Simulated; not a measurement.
# W: energies, forces and stress near the listed structure

Aim: see how energy, forces, stress and gap of W answer to further strains and shifts, distortions that keep the symmetry. Nothing is relaxed unless a step says so.

Computed with an electronic-structure code (DFT PBE, scalar-relativistic, plane waves, PAW, unless a step's input says otherwise).

1 further run of the same task is left out (set aside as unsound or not needed).

## 1. The structure to begin with

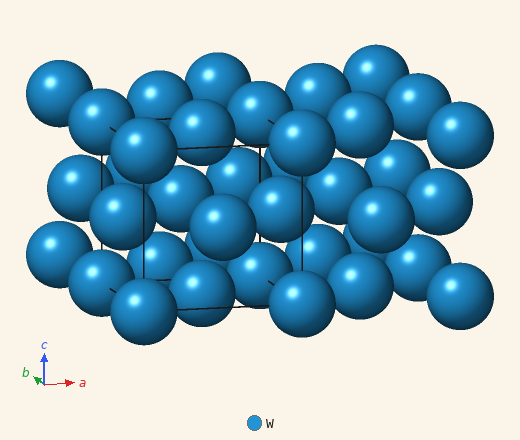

Start, viewed slightly off an axis; tungsten blue. 2×2×1 cells are drawn. Atoms on the faces are drawn again on the opposite ones. The cell drawn here is the conventional one.

As a file:

```cif
data_structure
_symmetry_space_group_name_H-M 'Fm-3m'
_symmetry_Int_Tables_number 225
_cell_length_a 4.0600
_cell_length_b 4.0600
_cell_length_c 4.0600
_cell_angle_alpha 90.000
_cell_angle_beta 90.000
_cell_angle_gamma 90.000
_cell_volume 66.92
loop_
_atom_site_label
_atom_site_type_symbol
_atom_site_symmetry_multiplicity
_atom_site_Wyckoff_symbol
_atom_site_fract_x
_atom_site_fract_y
_atom_site_fract_z
_atom_site_occupancy
W1 W 4 a 0.00000 0.00000 0.00000 1
```

The structure comes from the Crystallography Open Database.

## 2. A change within the space group

Against the listed cell: strain xx, yy, zz, yz, xz, xy = +3.2, +3.2, +3.2, +0.0, +0.0, +0.0 %.

The input, input.yaml:

```yaml
crystal:
  lattice:
    - [0.0, 2.0948382, 2.0948382]
    - [2.0948382, 0.0, 2.0948382]
    - [2.0948382, 2.0948382, 0.0]
  atoms:
    - { symbol: W, position: [0.0, 0.0, 0.0] }
basis:
  ecutwfc: 420
kpoints:
  mp_grid: { grid: [18, 18, 18] }
hamiltonian:
  xc: pbe
scf:
  occupations: { method: gaussian, width: 0.1 }
output:
  forces: true
  stress: true
  eigenvalues: true
```

Run with:

```console
$ dft run input.yaml --threads 1 --pin off --max-ram 1331MiB --backend cpu --events-out ev --progress --plain --runs-dir out
```

Log:

```text
Warning: RAYON_NUM_THREADS=1 ignored (pool sized by the plan → 1); use --threads N
Engine: dft, aarch64-unknown-linux-gnu
Pseudopotentials: kind: paw
Pseudopotential: W, paw, valence charge 14, recommended cutoff 420 eV (normal), W.paw
Functional definition: PBE
  parameter kappa = 0.804
  parameter beta = 0.06672455060314922
  exchange = pbe_x(kappa = kappa, mu = beta*pi^2/3)
  correlation = pbe_c(beta = beta)
Crystal: 1 atoms, lattice volume = 18.386 Å³
Basis set: ecut = 420 eV, 339 PW (Γ), exchange–correlation on 40×40×40 points (8 copies of the dense FFT grid, shifted against one another)
Bands: 11, of which v1, the nominal top of the filled ones, is band 7 counted from 1 (6 counted from 0)
Symmetry: 48 space group operations
Space group: Fm-3m (ITA 225), of the structure as read, at distance tolerance 2.6e-5 Å
k-points: 195 of 5832
Non-local potential: W, projectors of the file, l = 0: 3, l = 1: 2, l = 2: 2, l = 3: 1
PAW form: soft (Blöchl's): semilocal exchange-correlation on the pseudo side does not see the compensation charge
PAW one-centre angular grid: W, 590 points (default); XC on 64 Gauss nodes
Initial density: superposition of atomic densities (neutral atoms: chi_scale 0, normalization atom), corrected by the library's trained network
Initial wavefunctions: pseudopotential atomic-orbital guess
Functional: x = pbe(κ = 0.804, μ = 0.2195149727645171), c = pbe(β = 0.06672455060314922)
SCF iter   1: F=—  HF=-10384.175637 eV  |F-HF|=—  |Δ(HF+E_count)|=         —  Δρ=2.30e-3  dr2=6.05e-4  ethr=1.77e-3  ⟨swp⟩=5.0  Hψ=11556  notcnv=0
preconditioner: auto → none  [metal: Δε(μ)=0.006 eV  Ē_g=7.532 eV  σ=0.100 eV  W_gap=0.04  n_scr=8 (ndim 8)  ℏωp=21.2 eV  f_vac=0.000  D(μ)=1.49/eV (n_scr^D=14)  sad-step TF]
SCF iter   2: F=—  HF=-10384.175507 eV  |F-HF|=—  |Δ(HF+E_count)|=   1.30e-4  Δρ=1.43e-3  dr2=2.67e-4  ethr=4.32e-6  ⟨swp⟩=1.9  Hψ=4252  notcnv=0
SCF iter   3: F=—  HF=-10384.175500 eV  |F-HF|=—  |Δ(HF+E_count)|=   7.23e-6  Δρ=2.42e-4  dr2=7.12e-6  ethr=1.91e-6  ⟨swp⟩=2.7  Hψ=3178  notcnv=0
SCF iter   4: F=—  HF=-10384.175501 eV  |F-HF|=—  |Δ(HF+E_count)|=   1.48e-6  Δρ=5.27e-5  dr2=2.06e-7  ethr=5.09e-8  ⟨swp⟩=2.0  Hψ=3300  notcnv=0
iter 5 did not close the SCF: its close was put off for the readings that it lacked (scf_convergence_deferred on its scf_iter line)
SCF iter   5: F=-10384.175501 eV  HF=-10384.175501 eV  |F-HF|=1.39e-8  |Δ(HF+E_count)|=   8.61e-8  Δρ=1.71e-5  dr2=2.08e-8  ethr=1.47e-9  ⟨swp⟩=2.3  Hψ=2670  notcnv=0
SCF iter   6: F=-10384.175501 eV  HF=-10384.175501 eV  |F-HF|=2.82e-10  |Δ(HF+E_count)|=   8.61e-9  Δρ=2.41e-6  dr2=4.14e-10  ethr=1.48e-10  ⟨swp⟩=2.2  Hψ=7487  notcnv=0
SCF 1 converged in 6 iterations: F = -10384.175501 eV  dr2 = 4.14e-10
SCF converged after 6 iterations
Free energy (F): -10384.175501 eV
Harris-Foulkes:  -10384.175501 eV  (|F-HF|=2.82e-10)
Internal energy: -10384.168066 eV  (E = F + TS)
E sigma→0 (E₀):  -10384.171784 eV
Entropy (-TS):   -0.007436 eV (-7.436 meV/atom)
Fermi energy:    18.663600 eV
--- Per-component energies (eV) ---
  E_band       = -128.794455
  E_kinetic    = 444.073273
  E_local      = -702.264684  (includes V_loc(G=0)·N_el)
  E_nonlocal   = 0.331826
  E_hartree    = 244.622351
  E_xc         = -264.626666
  E_vxc        = -235.729434  (∫ρ·V_xc dr)
  E_paw        = -8562.032562  (= ΣΔE_a)
  E_vpaw       = -124.449718  (= ΣTr[D̂ρ^β])
  E_aug_tail   = -0.000055  (compensation charges beyond the density's cutoff)
  E_ewald      = -1544.271550
  E_smearing   = -0.007436  (= −TS)
  E_closure    = 0.000000  (closes the sum)
  Σ components = -10384.175501   (vs F -10384.175501, Δ=0.00e0)
--- Forces (eV/Å), atoms counted from 1 ---
  atom   1  W     -0.00000000    -0.00000000     0.00000000
  max |Σ_I F_I| component: 2.96e-31 eV/Å
--- Stress (GPa, compression-positive) ---
      -25.201132       0.000000       0.000000
        0.000000     -25.201132       0.000000
        0.000000      -0.000000     -25.201132
  P = ⅓ Tr σ = -25.2011 GPa (-252.011 kbar)
--- Band table (eV; the first three rows and the last of 195) ---
  k-point 0: bands = ["-55.1689", "-18.9588", "-18.9588", "-18.9588", "10.2634", "18.2035", "18.2035", "18.2035", "20.8558", "20.8558", "31.2624"]
  k-point 1: bands = ["-55.1670", "-18.9833", "-18.9620", "-18.9620", "10.3825", "18.1145", "18.2590", "18.2590", "20.8093", "20.8093", "31.4962"]
  k-point 2: bands = ["-55.1615", "-19.0537", "-18.9714", "-18.9714", "10.7292", "17.8815", "18.4039", "18.4039", "20.7049", "20.7049", "32.1300"]
  k-point 194: bands = ["-55.0850", "-19.5082", "-19.4307", "-19.2518", "15.3758", "16.4379", "17.3118", "19.9027", "23.5548", "27.3962", "27.7021"]
```

Run time: 2.6 s. Hardware: 1 thread of an Arm CPU, shared host; peak memory 0.3 GiB.

## 3. Changed: dispersion d3bj

input.yaml, as its differences from that of step 2:

```diff
@@ -13,2 +13,3 @@
   xc: pbe
+  dispersion: d3bj
 scf:
@@ -17,3 +18,3 @@
   forces: true
+  eigenvalues: true
   stress: true
-  eigenvalues: true
```

Run with:

```console
$ dft run input.yaml --threads 1 --pin off --max-ram 1331MiB --backend cpu --events-out ev --progress --plain --runs-dir out
```

Log:

```text
Warning: RAYON_NUM_THREADS=1 ignored (pool sized by the plan → 1); use --threads N
[... 8 set-up lines as earlier in the session ...]
Crystal: 1 atoms, lattice volume = 18.386 Å³
Basis set: ecut = 420 eV, 339 PW (Γ), exchange–correlation on 40×40×40 points (8 copies of the dense FFT grid, shifted against one another)
Bands: 11, of which v1, the nominal top of the filled ones, is band 7 counted from 1 (6 counted from 0)
[... 2 set-up lines as earlier in the session ...]
k-points: 195 of 5832
[... 6 set-up lines as earlier in the session ...]
SCF iter   1: F=—  HF=-10384.772096 eV  |F-HF|=—  |Δ(HF+E_count)|=         —  Δρ=2.30e-3  dr2=6.05e-4  ethr=1.77e-3  ⟨swp⟩=5.0  Hψ=11556  notcnv=0
preconditioner: auto → none  [metal: Δε(μ)=0.006 eV  Ē_g=7.532 eV  σ=0.100 eV  W_gap=0.04  n_scr=8 (ndim 8)  ℏωp=21.2 eV  f_vac=0.000  D(μ)=1.49/eV (n_scr^D=14)  sad-step TF]
SCF iter   2: F=—  HF=-10384.771966 eV  |F-HF|=—  |Δ(HF+E_count)|=   1.30e-4  Δρ=1.43e-3  dr2=2.67e-4  ethr=4.32e-6  ⟨swp⟩=1.9  Hψ=4252  notcnv=0
SCF iter   3: F=—  HF=-10384.771959 eV  |F-HF|=—  |Δ(HF+E_count)|=   7.23e-6  Δρ=2.42e-4  dr2=7.12e-6  ethr=1.91e-6  ⟨swp⟩=2.7  Hψ=3178  notcnv=0
SCF iter   4: F=—  HF=-10384.771960 eV  |F-HF|=—  |Δ(HF+E_count)|=   1.48e-6  Δρ=5.27e-5  dr2=2.06e-7  ethr=5.09e-8  ⟨swp⟩=2.0  Hψ=3300  notcnv=0
iter 5 did not close the SCF: its close was put off for the readings that it lacked (scf_convergence_deferred on its scf_iter line)
SCF iter   5: F=-10384.771960 eV  HF=-10384.771960 eV  |F-HF|=1.39e-8  |Δ(HF+E_count)|=   8.61e-8  Δρ=1.71e-5  dr2=2.08e-8  ethr=1.47e-9  ⟨swp⟩=2.3  Hψ=2670  notcnv=0
SCF iter   6: F=-10384.771960 eV  HF=-10384.771960 eV  |F-HF|=2.80e-10  |Δ(HF+E_count)|=   8.62e-9  Δρ=2.41e-6  dr2=4.14e-10  ethr=1.48e-10  ⟨swp⟩=2.2  Hψ=7487  notcnv=0
SCF 1 converged in 6 iterations: F = -10384.771960 eV  dr2 = 4.14e-10
SCF converged after 6 iterations
Free energy (F): -10384.771960 eV
Harris-Foulkes:  -10384.771960 eV  (|F-HF|=2.80e-10)
Internal energy: -10384.764524 eV  (E = F + TS)
E sigma→0 (E₀):  -10384.768242 eV
Entropy (-TS):   -0.007436 eV (-7.436 meV/atom)
Fermi energy:    18.663600 eV
--- Per-component energies (eV) ---
  E_band       = -128.794455
  E_kinetic    = 444.073273
  E_local      = -702.264684  (includes V_loc(G=0)·N_el)
  E_nonlocal   = 0.331826
  E_hartree    = 244.622351
  E_xc         = -264.626666
  E_vxc        = -235.729434  (∫ρ·V_xc dr)
  E_paw        = -8562.032562  (= ΣΔE_a)
  E_vpaw       = -124.449718  (= ΣTr[D̂ρ^β])
  E_aug_tail   = -0.000055  (compensation charges beyond the density's cutoff)
  E_ewald      = -1544.271550
  E_disp       = -0.596459  (pairwise vdW)
  E_smearing   = -0.007436  (= −TS)
  E_closure    = 0.000000  (closes the sum)
  Σ components = -10384.771960   (vs F -10384.771960, Δ=0.00e0)
--- Forces (eV/Å), atoms counted from 1 ---
  atom   1  W     -0.00000000    -0.00000000     0.00000000
  max |Σ_I F_I| component: 2.96e-31 eV/Å
--- Stress (GPa, compression-positive) ---
      -30.602742       0.000000       0.000000
        0.000000     -30.602742      -0.000000
        0.000000      -0.000000     -30.602742
  P = ⅓ Tr σ = -30.6027 GPa (-306.027 kbar)
--- Band table (eV; the first three rows and the last of 195) ---
  k-point 0: bands = ["-55.1689", "-18.9588", "-18.9588", "-18.9588", "10.2634", "18.2035", "18.2035", "18.2035", "20.8558", "20.8558", "31.2624"]
  k-point 1: bands = ["-55.1670", "-18.9833", "-18.9620", "-18.9620", "10.3825", "18.1145", "18.2590", "18.2590", "20.8093", "20.8093", "31.4962"]
  k-point 2: bands = ["-55.1615", "-19.0537", "-18.9714", "-18.9714", "10.7292", "17.8815", "18.4039", "18.4039", "20.7049", "20.7049", "32.1300"]
  k-point 194: bands = ["-55.0850", "-19.5082", "-19.4307", "-19.2518", "15.3758", "16.4379", "17.3118", "19.9027", "23.5548", "27.3962", "27.7021"]
```

Wall time 2.6 s (1 thread of an Arm CPU, shared host); peak memory 0.3 GiB.

```csv
run,ending,energy change,pressure (GPa),gap (eV),force (eV/Å),cycles,time
step 2,converged,0,-25.2,0.00,0.00,6,2.6 s
variant,converged,-596.5 meV/atom (offset of the dispersion model),-30.6,0.00,0.00,6,2.6 s
```

Changing the dispersion term moves the energy by -596.5 meV/atom, and the pressure goes from -25.2 to -30.6 GPa. The dispersion term adds attraction between atoms and pulls the pressure down.

## 4. A change within the space group

The change: strain xx, yy, zz, yz, xz, xy = +3.5, +3.5, +3.5, +0.0, +0.0, +0.0 %.

input.yaml, as its differences from that of step 2:

```diff
@@ -2,5 +2,5 @@
   lattice:
-    - [0.0, 2.0948382, 2.0948382]
-    - [2.0948382, 0.0, 2.0948382]
-    - [2.0948382, 2.0948382, 0.0]
+    - [0.0, 2.1013748, 2.1013748]
+    - [2.1013748, 0.0, 2.1013748]
+    - [2.1013748, 2.1013748, 0.0]
   atoms:
```

Run with:

```console
$ dft run input.yaml --threads 1 --pin off --max-ram 1331MiB --backend cpu --events-out ev --progress --plain --runs-dir out
```

Log:

```text
Warning: RAYON_NUM_THREADS=1 ignored (pool sized by the plan → 1); use --threads N
[... 8 set-up lines as earlier in the session ...]
Crystal: 1 atoms, lattice volume = 18.558 Å³
Basis set: ecut = 420 eV, 339 PW (Γ), exchange–correlation on 40×40×40 points (8 copies of the dense FFT grid, shifted against one another)
Bands: 11, of which v1, the nominal top of the filled ones, is band 7 counted from 1 (6 counted from 0)
[... 2 set-up lines as earlier in the session ...]
k-points: 195 of 5832
[... 6 set-up lines as earlier in the session ...]
SCF iter   1: F=—  HF=-10384.147574 eV  |F-HF|=—  |Δ(HF+E_count)|=         —  Δρ=2.33e-3  dr2=6.34e-4  ethr=1.77e-3  ⟨swp⟩=5.0  Hψ=11543  notcnv=0
preconditioner: auto → none  [metal: Δε(μ)=0.003 eV  Ē_g=7.455 eV  σ=0.100 eV  W_gap=0.02  n_scr=8 (ndim 8)  ℏωp=21.1 eV  f_vac=0.000  D(μ)=1.52/eV (n_scr^D=14)  sad-step TF]
SCF iter   2: F=—  HF=-10384.147505 eV  |F-HF|=—  |Δ(HF+E_count)|=   6.85e-5  Δρ=1.46e-3  dr2=2.85e-4  ethr=4.53e-6  ⟨swp⟩=1.9  Hψ=4245  notcnv=0
SCF iter   3: F=—  HF=-10384.147497 eV  |F-HF|=—  |Δ(HF+E_count)|=   8.15e-6  Δρ=2.70e-4  dr2=1.09e-5  ethr=2.03e-6  ⟨swp⟩=2.6  Hψ=3129  notcnv=0
SCF iter   4: F=—  HF=-10384.147494 eV  |F-HF|=—  |Δ(HF+E_count)|=   2.96e-6  Δρ=5.29e-5  dr2=1.70e-7  ethr=7.77e-8  ⟨swp⟩=2.0  Hψ=3233  notcnv=0
iter 5 did not close the SCF: its close was put off for the readings that it lacked (scf_convergence_deferred on its scf_iter line)
SCF iter   5: F=-10384.147494 eV  HF=-10384.147494 eV  |F-HF|=5.50e-9  |Δ(HF+E_count)|=   8.85e-8  Δρ=1.36e-5  dr2=1.02e-8  ethr=1.22e-9  ⟨swp⟩=2.0  Hψ=2547  notcnv=0
SCF iter   6: F=-10384.147494 eV  HF=-10384.147494 eV  |F-HF|=1.76e-10  |Δ(HF+E_count)|=   3.44e-9  Δρ=1.86e-6  dr2=2.58e-10  ethr=7.26e-11  ⟨swp⟩=2.0  Hψ=6827  notcnv=0
SCF 1 converged in 6 iterations: F = -10384.147494 eV  dr2 = 2.58e-10
SCF converged after 6 iterations
Free energy (F): -10384.147494 eV
Harris-Foulkes:  -10384.147494 eV  (|F-HF|=1.76e-10)
Internal energy: -10384.139873 eV  (E = F + TS)
E sigma→0 (E₀):  -10384.143684 eV
Entropy (-TS):   -0.007620 eV (-7.620 meV/atom)
Fermi energy:    18.459306 eV
--- Per-component energies (eV) ---
  E_band       = -131.676428
  E_kinetic    = 443.701141
  E_local      = -708.665000  (includes V_loc(G=0)·N_el)
  E_nonlocal   = 0.314161
  E_hartree    = 246.466499
  E_xc         = -264.481054
  E_vxc        = -235.535723  (∫ρ·V_xc dr)
  E_paw        = -8562.007671  (= ΣΔE_a)
  E_vpaw       = -124.423622  (= ΣTr[D̂ρ^β])
  E_aug_tail   = -0.000057  (compensation charges beyond the density's cutoff)
  E_ewald      = -1539.467892
  E_smearing   = -0.007620  (= −TS)
  E_closure    = 0.000000  (closes the sum)
  Σ components = -10384.147494   (vs F -10384.147494, Δ=0.00e0)
--- Forces (eV/Å), atoms counted from 1 ---
  atom   1  W      0.00000000     0.00000000    -0.00000000
  max |Σ_I F_I| component: 1.44e-31 eV/Å
--- Stress (GPa, compression-positive) ---
      -26.773059       0.000000       0.000000
        0.000000     -26.773059       0.000000
        0.000000      -0.000000     -26.773059
  P = ⅓ Tr σ = -26.7731 GPa (-267.731 kbar)
--- Band table (eV; the first three rows and the last of 195) ---
  k-point 0: bands = ["-55.3937", "-19.1913", "-19.1913", "-19.1913", "10.1074", "18.0059", "18.0059", "18.0059", "20.6219", "20.6219", "31.0411"]
  k-point 1: bands = ["-55.3919", "-19.2151", "-19.1945", "-19.1945", "10.2252", "17.9182", "18.0607", "18.0607", "20.5762", "20.5762", "31.2719"]
  k-point 2: bands = ["-55.3867", "-19.2831", "-19.2036", "-19.2036", "10.5685", "17.6883", "18.2039", "18.2039", "20.4740", "20.4740", "31.8979"]
  k-point 194: bands = ["-55.3134", "-19.7230", "-19.6481", "-19.4750", "15.2116", "16.2562", "17.1174", "19.6836", "23.2815", "27.0774", "27.4027"]
```

It took 2.6 s on 1 thread of an Arm CPU, shared host; peak memory 0.3 GiB.

## 5. The same system, input altered

input.yaml, as its differences from that of step 4:

```diff
@@ -9,2 +9,3 @@
   ecutwfc: 420
+  ecutrho_ratio: 2
 kpoints:
@@ -15,5 +16,6 @@
   occupations: { method: gaussian, width: 0.1 }
+  max_iter: 80
 output:
   forces: true
+  eigenvalues: true
   stress: true
-  eigenvalues: true
```

Run with:

```console
$ dft run input.yaml --threads 1 --pin off --max-ram 1331MiB --backend cpu --events-out ev --progress --plain --runs-dir out
```

Log:

```text
Warning: basis.ecutrho_ratio = 2 (ecutrho = 840 eV) is below the records' recommended 1680 eV
settings of this run that can trade accuracy for cost: basis.ecutrho_ratio < 4. Do not mix this run's numbers with those of runs without the same settings; the input reference describes each key
Warning: RAYON_NUM_THREADS=1 ignored (pool sized by the plan → 1); use --threads N
[... 8 set-up lines as earlier in the session ...]
Crystal: 1 atoms, lattice volume = 18.558 Å³
Basis set: ecut = 420 eV, 339 PW (Γ), exchange–correlation on 32×32×32 points (8 copies of the dense FFT grid, shifted against one another)
Bands: 11, of which v1, the nominal top of the filled ones, is band 7 counted from 1 (6 counted from 0)
[... 2 set-up lines as earlier in the session ...]
k-points: 195 of 5832
[... 6 set-up lines as earlier in the session ...]
SCF iter   1: F=—  HF=-10384.147808 eV  |F-HF|=—  |Δ(HF+E_count)|=         —  Δρ=2.32e-3  dr2=6.32e-4  ethr=1.77e-3  ⟨swp⟩=5.0  Hψ=11535  notcnv=0
preconditioner: auto → none  [metal: Δε(μ)=0.003 eV  Ē_g=7.455 eV  σ=0.100 eV  W_gap=0.02  n_scr=8 (ndim 8)  ℏωp=21.1 eV  f_vac=0.000  D(μ)=1.52/eV (n_scr^D=14)  sad-step TF]
SCF iter   2: F=—  HF=-10384.147734 eV  |F-HF|=—  |Δ(HF+E_count)|=   7.36e-5  Δρ=1.45e-3  dr2=2.84e-4  ethr=4.51e-6  ⟨swp⟩=1.9  Hψ=4242  notcnv=0
SCF iter   3: F=—  HF=-10384.147724 eV  |F-HF|=—  |Δ(HF+E_count)|=   1.02e-5  Δρ=2.84e-4  dr2=1.21e-5  ethr=2.03e-6  ⟨swp⟩=2.6  Hψ=3133  notcnv=0
SCF iter   4: F=—  HF=-10384.147722 eV  |F-HF|=—  |Δ(HF+E_count)|=   2.38e-6  Δρ=5.62e-5  dr2=1.95e-7  ethr=8.68e-8  ⟨swp⟩=2.0  Hψ=3211  notcnv=0
iter 5 did not close the SCF: its close was put off for the readings that it lacked (scf_convergence_deferred on its scf_iter line)
SCF iter   5: F=-10384.147722 eV  HF=-10384.147722 eV  |F-HF|=8.48e-9  |Δ(HF+E_count)|=   1.33e-7  Δρ=1.34e-5  dr2=1.01e-8  ethr=1.39e-9  ⟨swp⟩=2.4  Hψ=2812  notcnv=0
SCF iter   6: F=-10384.147722 eV  HF=-10384.147722 eV  |F-HF|=2.33e-10  |Δ(HF+E_count)|=   6.55e-9  Δρ=1.95e-6  dr2=3.18e-10  ethr=7.18e-11  ⟨swp⟩=2.2  Hψ=7079  notcnv=0
SCF 1 converged in 6 iterations: F = -10384.147722 eV  dr2 = 3.18e-10
SCF converged after 6 iterations
Free energy (F): -10384.147722 eV
Harris-Foulkes:  -10384.147722 eV  (|F-HF|=2.33e-10)
Internal energy: -10384.140100 eV  (E = F + TS)
E sigma→0 (E₀):  -10384.143911 eV
Entropy (-TS):   -0.007621 eV (-7.621 meV/atom)
Fermi energy:    18.459365 eV
--- Per-component energies (eV) ---
  E_band       = -131.676271
  E_kinetic    = 443.704213
  E_local      = -708.664438  (includes V_loc(G=0)·N_el)
  E_nonlocal   = 0.311330
  E_hartree    = 246.466921
  E_xc         = -264.482510
  E_vxc        = -235.536946  (∫ρ·V_xc dr)
  E_paw        = -8562.006732  (= ΣΔE_a)
  E_vpaw       = -124.422881  (= ΣTr[D̂ρ^β])
  E_aug_tail   = -0.000992  (compensation charges beyond the density's cutoff)
  E_ewald      = -1539.467892
  E_smearing   = -0.007621  (= −TS)
  E_closure    = 0.000000  (closes the sum)
  Σ components = -10384.147722   (vs F -10384.147722, Δ=0.00e0)
--- Forces (eV/Å), atoms counted from 1 ---
  atom   1  W      0.00000000     0.00000000    -0.00000000
  max |Σ_I F_I| component: 5.51e-25 eV/Å
--- Stress (GPa, compression-positive) ---
      -26.780543       0.000000       0.000000
        0.000000     -26.780543      -0.000000
        0.000000      -0.000000     -26.780543
  P = ⅓ Tr σ = -26.7805 GPa (-267.805 kbar)
--- Band table (eV; the first three rows and the last of 195) ---
  k-point 0: bands = ["-55.3936", "-19.1914", "-19.1914", "-19.1914", "10.1074", "18.0060", "18.0060", "18.0060", "20.6220", "20.6220", "31.0411"]
  k-point 1: bands = ["-55.3918", "-19.2151", "-19.1945", "-19.1945", "10.2253", "17.9183", "18.0608", "18.0608", "20.5763", "20.5763", "31.2719"]
  k-point 2: bands = ["-55.3866", "-19.2831", "-19.2036", "-19.2036", "10.5685", "17.6884", "18.2040", "18.2040", "20.4740", "20.4740", "31.8979"]
  k-point 194: bands = ["-55.3133", "-19.7230", "-19.6481", "-19.4750", "15.2116", "16.2563", "17.1174", "19.6837", "23.2816", "27.0776", "27.4027"]
settings of this run that can trade accuracy for cost: basis.ecutrho_ratio < 4. Do not mix this run's numbers with those of runs without the same settings; the input reference describes each key
```

Run time: 3.4 s. Hardware: 1 thread of an Arm CPU, shared host; peak memory 0.3 GiB.

## 6. Checking the result

The program finished normally, with warnings (cutoff below recommended). Its log warns: «basis.ecutrho_ratio = 2 (ecutrho = 840 eV) is below the records' recommended 1680 eV»

Look at the input: basis.ecutrho_ratio is 2. What could go wrong: density grid too coarse. Here it did no harm, as the sound run's energy shows (within 1 meV an atom).

The way back: delete basis.ecutrho_ratio (the default then holds).

```csv
run,ending,energy change,pressure (GPa),gap (eV),force (eV/Å),cycles,time
step 4,converged,0,-26.8,0.00,0.00,6,2.6 s
altered,converged,-0.2 meV/atom,-26.8,0.00,0.00,6,3.4 s
```

Changing the numerical grids hardly moves the energy: -0.2 meV/atom.

[end of part 1 of 2]
